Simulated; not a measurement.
Run report: NH3, geometry relaxation

The run: geometry relaxation of NH3. Method and program: RKS PBE0-D4/def2-TZVP.

Figures and captions count atoms from 1; the log counts them from 0 in places.

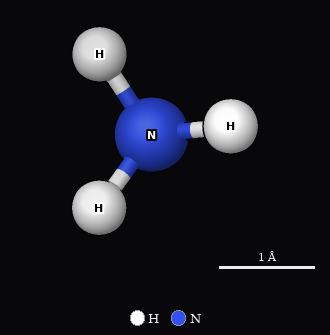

*The structure as given in the input (ball-and-stick view, seen at a tilt).*

Bond lengths as drawn: H–N 1.01 Å.

**Input**
```yaml
crystal:
  periodic: [false, false, false]
  atoms:
    - {symbol: H, position_ang: [0.582976, -1.731941, 0.565978]}
    - {symbol: N, position_ang: [0.211966, -0.884136, 0.979787]}
    - {symbol: H, position_ang: [-0.594778, -1.131943, 1.542483]}
    - {symbol: H, position_ang: [0.924993, -0.508766, 1.594883]}
basis:
  gaussian: {orbitals: def2-TZVP}
hamiltonian: {xc: pbe0, dispersion: d4}
relax: {f_tol: 0.005, max_steps: 200}
```

Run on 8 threads of Intel Xeon, 31 GiB of memory available, shared host.

Launched with:
```bash
dft run in.yaml --threads 8 --pin off --events-out ev --progress --plain --max-ram 19148MiB
```

**What the program printed**
```
Functional definition: PBE0
  name "PBE0"
  cite "Adamo & Barone, J. Chem. Phys. 110, 6158 (1999) doi:10.1063/1.478522"
  cite "Perdew, Burke & Ernzerhof, Phys. Rev. Lett. 77, 3865 (1996) doi:10.1103/PhysRevLett.77.3865"
  parent pbe
  parameter a = 0.25
  parameter kappa = 0.804
  parameter beta = 0.06672455060314922
  exchange = (1 - a)*pbe_x(kappa = kappa, mu = beta*pi^2/3) + a*exact_x
  correlation = pbe_c(beta = beta)
287 factors; their error is unknown
mean field evaluation 1: about -1532.4548 eV, gradient 5.4e1 eV
mean field evaluation 2: about -1527.9929 eV, gradient 6.8e1 eV
mean field evaluation 4: about -1537.7991 eV, gradient 1.3e-1 eV
mean field evaluation 8: about -1537.7974 eV, gradient 2.2e-1 eV
mean field -1537.79749073 eV, -56.5130154276 hartree, gradient 4.8e-6 eV, S^2 0.000000; 0 other end points of the search recorded, 0 dependent functions left out
the calculation of the forces begins
reference -1537.79750708 eV, -56.5130160287 hartree; 5, 5 occupied and 44, 44 virtual orbitals, 287 factors
relax step   1: F+E_penalty+E_count = -1537.80659915 eV  Δ(F+E_penalty+E_count) = +0.000e0 eV  max|allowed force component| = 1.549e-1 eV/Å  Δτ_max = 0.0000 Å  (22 SCF iters, accepted)
these checks for a lower state are left out or cut short: starts, cluster_reference, orbital_swaps, neighbouring_geometries, increment
287 factors; their error is unknown
mean field evaluation 16: about -1537.8002 eV, gradient 4.7e-1 eV
mean field -1537.79894321 eV, -56.5130688054 hartree, gradient 8.6e-6 eV, S^2 0.000000; 0 other end points of the search recorded, 0 dependent functions left out
the calculation of the forces begins
reference -1537.79895953 eV, -56.5130694051 hartree; 5, 5 occupied and 44, 44 virtual orbitals, 287 factors
relax step   2: F+E_penalty+E_count = -1537.80804808 eV  Δ(F+E_penalty+E_count) = -1.449e-3 eV  max|allowed force component| = 5.897e-2 eV/Å  Δτ_max = 0.0062 Å  (25 SCF iters, accepted)
these checks for a lower state are left out or cut short: starts, cluster_reference, orbital_swaps, neighbouring_geometries, increment
287 factors; their error is unknown
mean field -1537.79929517 eV, -56.5130817395 hartree, gradient 8.6e-6 eV, S^2 0.000000; 0 other end points of the search recorded, 0 dependent functions left out
the calculation of the forces begins
reference -1537.79931146 eV, -56.5130823382 hartree; 5, 5 occupied and 44, 44 virtual orbitals, 287 factors
relax step   3: F+E_penalty+E_count = -1537.80840677 eV  Δ(F+E_penalty+E_count) = -3.587e-4 eV  max|allowed force component| = 1.983e-2 eV/Å  Δτ_max = 0.0047 Å  (26 SCF iters, accepted)
these checks for a lower state are left out or cut short: starts, cluster_reference, orbital_swaps, neighbouring_geometries, increment
287 factors; their error is unknown
mean field evaluation 32: about -1537.7992 eV, gradient 2.2e-1 eV
mean field -1537.79930465 eV, -56.5130820881 hartree, gradient 8.6e-6 eV, S^2 0.000000; 0 other end points of the search recorded, 0 dependent functions left out
the calculation of the forces begins
reference -1537.79932093 eV, -56.5130826864 hartree; 5, 5 occupied and 44, 44 virtual orbitals, 287 factors
relax step   4: F+E_penalty+E_count = -1537.80842238 eV  Δ(F+E_penalty+E_count) = -1.562e-5 eV  max|allowed force component| = 9.832e-3 eV/Å  Δτ_max = 0.0016 Å  (26 SCF iters, accepted)
these checks for a lower state are left out or cut short: starts, cluster_reference, orbital_swaps, neighbouring_geometries, increment
287 factors; their error is unknown
mean field -1537.79931154 eV, -56.5130823413 hartree, gradient 8.6e-6 eV, S^2 0.000000; 0 other end points of the search recorded, 0 dependent functions left out
the calculation of the forces begins
reference -1537.79932782 eV, -56.5130829396 hartree; 5, 5 occupied and 44, 44 virtual orbitals, 287 factors
relax step   5: F+E_penalty+E_count = -1537.80842726 eV  Δ(F+E_penalty+E_count) = -4.878e-6 eV  max|allowed force component| = 3.811e-4 eV/Å  Δτ_max = 0.0004 Å  (26 SCF iters, accepted)
```

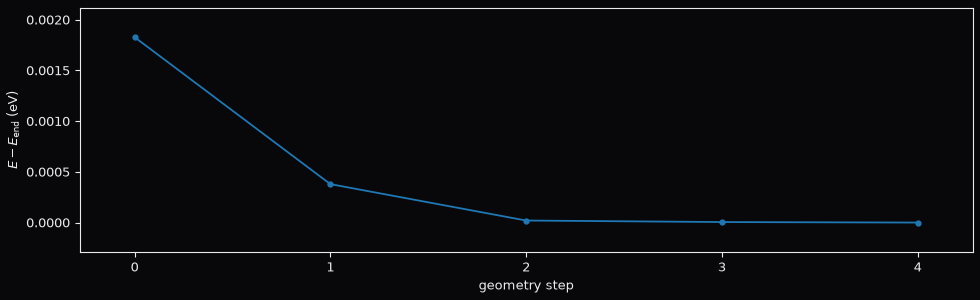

*Progress of the relaxation, step by step (the first geometry is step 0 here and step 1 in the log).*

The energy falls by 0.002 eV in 4 geometry steps. Largest force component: 0.15 eV/Å at the start, 0.00038 eV/Å at the end. The largest moves after the best rigid fit, 0.011 Å, are those of N2 and H3. By element the largest moves are N 0.011 Å, H 0.010 Å. (Atoms are counted from 1 in the order of the input.)

```
287 factors; their error is unknown
mean field -1537.79931154 eV, -56.5130823413 hartree, gradient 8.6e-6 eV, S^2 0.000000; 1 other end points of the search recorded, 0 dependent functions left out
the calculation of the forces begins
reference -1537.79932782 eV, -56.5130829396 hartree; 5, 5 occupied and 44, 44 virtual orbitals, 287 factors
Total energy: -1537.80844354 eV, -56.5134179361 hartree
Atom 0 at     0.578907    -1.731856     0.571976 Å, force     0.000035    -0.000246    -0.000148 eV/Å
Atom 1 at     0.211346    -0.877274     0.971818 Å, force     0.000197     0.000214    -0.000322 eV/Å
Atom 2 at    -0.584747    -1.134496     1.542211 Å, force    -0.000381    -0.000126     0.000277 eV/Å
Atom 3 at     0.919651    -0.513161     1.597126 Å, force     0.000149     0.000158     0.000193 eV/Å
Dipole moment:     0.087514    -0.233889     0.248958 e Å
```

**Trajectory as extended XYZ (Å, eV, eV/Å), 5 frames, from step=1 to step=5**
```
4
Properties=species:S:1:pos:R:3:forces:R:3 step=1 energy=-1537.80660
H     0.5830   -1.7319    0.5660   -0.0737   0.0448   0.0805
N     0.2120   -0.8841    0.9798    0.0215   0.0263  -0.0390
H    -0.5948   -1.1319    1.5425    0.1549  -0.0129  -0.0357
H     0.9250   -0.5088    1.5949   -0.1026  -0.0581  -0.0058
4
Properties=species:S:1:pos:R:3:forces:R:3 step=2 energy=-1537.80805
H     0.5804   -1.7314    0.5693   -0.0183  -0.0127   0.0215
N     0.2118   -0.8811    0.9763    0.0114   0.0462  -0.0590
H    -0.5887   -1.1331    1.5418    0.0253  -0.0204   0.0160
H     0.9216   -0.5112    1.5957   -0.0184  -0.0130   0.0214
4
Properties=species:S:1:pos:R:3:forces:R:3 step=3 energy=-1537.80841
H     0.5789   -1.7317    0.5715    0.0059  -0.0140  -0.0019
N     0.2117   -0.8781    0.9727   -0.0072   0.0187  -0.0198
H    -0.5850   -1.1342    1.5420   -0.0089  -0.0063   0.0105
H     0.9197   -0.5128    1.5969    0.0102   0.0016   0.0113
4
Properties=species:S:1:pos:R:3:forces:R:3 step=4 energy=-1537.80842
H     0.5789   -1.7320    0.5720   -0.0037   0.0094   0.0038
N     0.2113   -0.8770    0.9715    0.0029  -0.0091   0.0098
H    -0.5848   -1.1346    1.5423    0.0082   0.0032  -0.0065
H     0.9197   -0.5132    1.5973   -0.0074  -0.0035  -0.0071
4
Properties=species:S:1:pos:R:3:forces:R:3 step=5 energy=-1537.80843
H     0.5789   -1.7319    0.5720    0.0000  -0.0002  -0.0001
N     0.2113   -0.8773    0.9718    0.0002   0.0002  -0.0003
H    -0.5847   -1.1345    1.5422   -0.0004  -0.0001   0.0003
H     0.9197   -0.5132    1.5971    0.0001   0.0002   0.0002
```

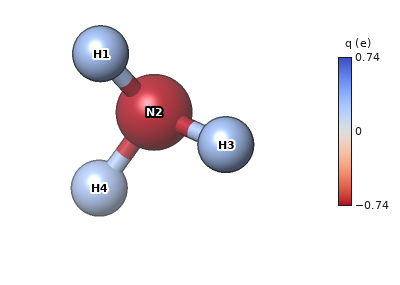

*Mulliken charges, as the colour of each atom (ball-and-stick view, seen at a tilt; atoms are numbered from 1 in the order of the input; Mulliken charges depend strongly on the basis).*

By element: H +0.23 and N −0.70 e.

**Summary**

```tsv
quantity	value
outcome	converged
total energy	−1537.8084 eV
mean-field energy	−1537.7993 eV
dispersion energy	−0.0091 eV
SCF solution under orbital rotations	stable
largest force (length of the vector) at the end	under 0.001 eV/Å
dipole moment	1.69 D
peak memory	0.54 GiB
```

The PBE0-D4/def2-TZVP relaxation behind this (4 atoms in its input) took 0.4 s of wall time on 8 threads of Intel Xeon 6975P-C. The machine was shared with other jobs. The program was a development build.
